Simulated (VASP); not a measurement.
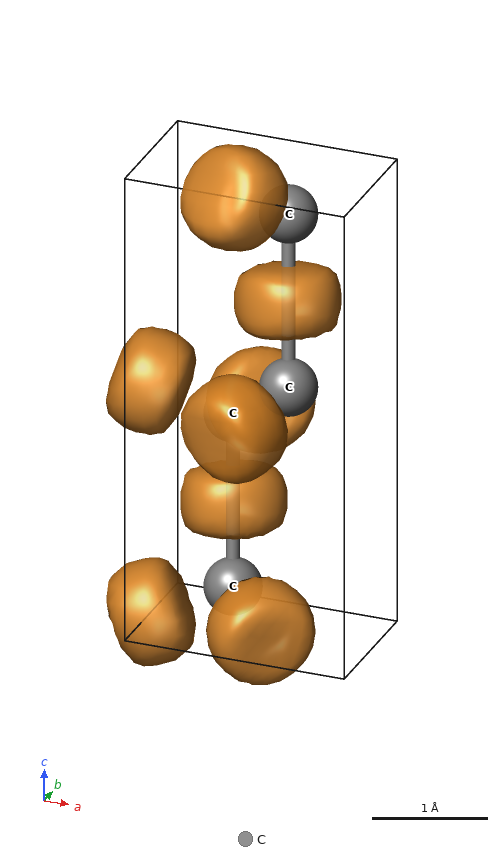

The picture shows: C. Isosurface of the electron localisation function at 0.75 (orange), seen slightly off an axis. Only the valence region is drawn (cores and ρ < 0.01 e/Å³ removed). Sticks mark near contacts.

Space group P6₃/mmc; computed pressure about −2 GPa in this cell.

Theory: Kohn-Sham DFT of a periodic cell, PBEsol, VASP PAW PBE potentials, recommended in VASP.

Core electrons are frozen (PAW), and the valence fields are smoothed inside the atomic spheres.

> Identify the bonds, lone pairs and shells in this picture.

The surface consists of eight regions between bonded C–C atoms (shared pairs), counted in one cell of 4 atoms. Regions shared between cells count once. Profiles from the grid: C–C (1.54 Å): the ELF peaks at about 0.95 between the atoms: a covalent bond.

Run time: the PBEsol single point behind this (4 atoms in its input) needed 12 s of wall time on one MPI rank of Intel Xeon Platinum 8488C (Sapphire Rapids). The command was `mpirun -np 1 vasp_std > vasp.out`. The host was shared with other jobs, which can slow a run.
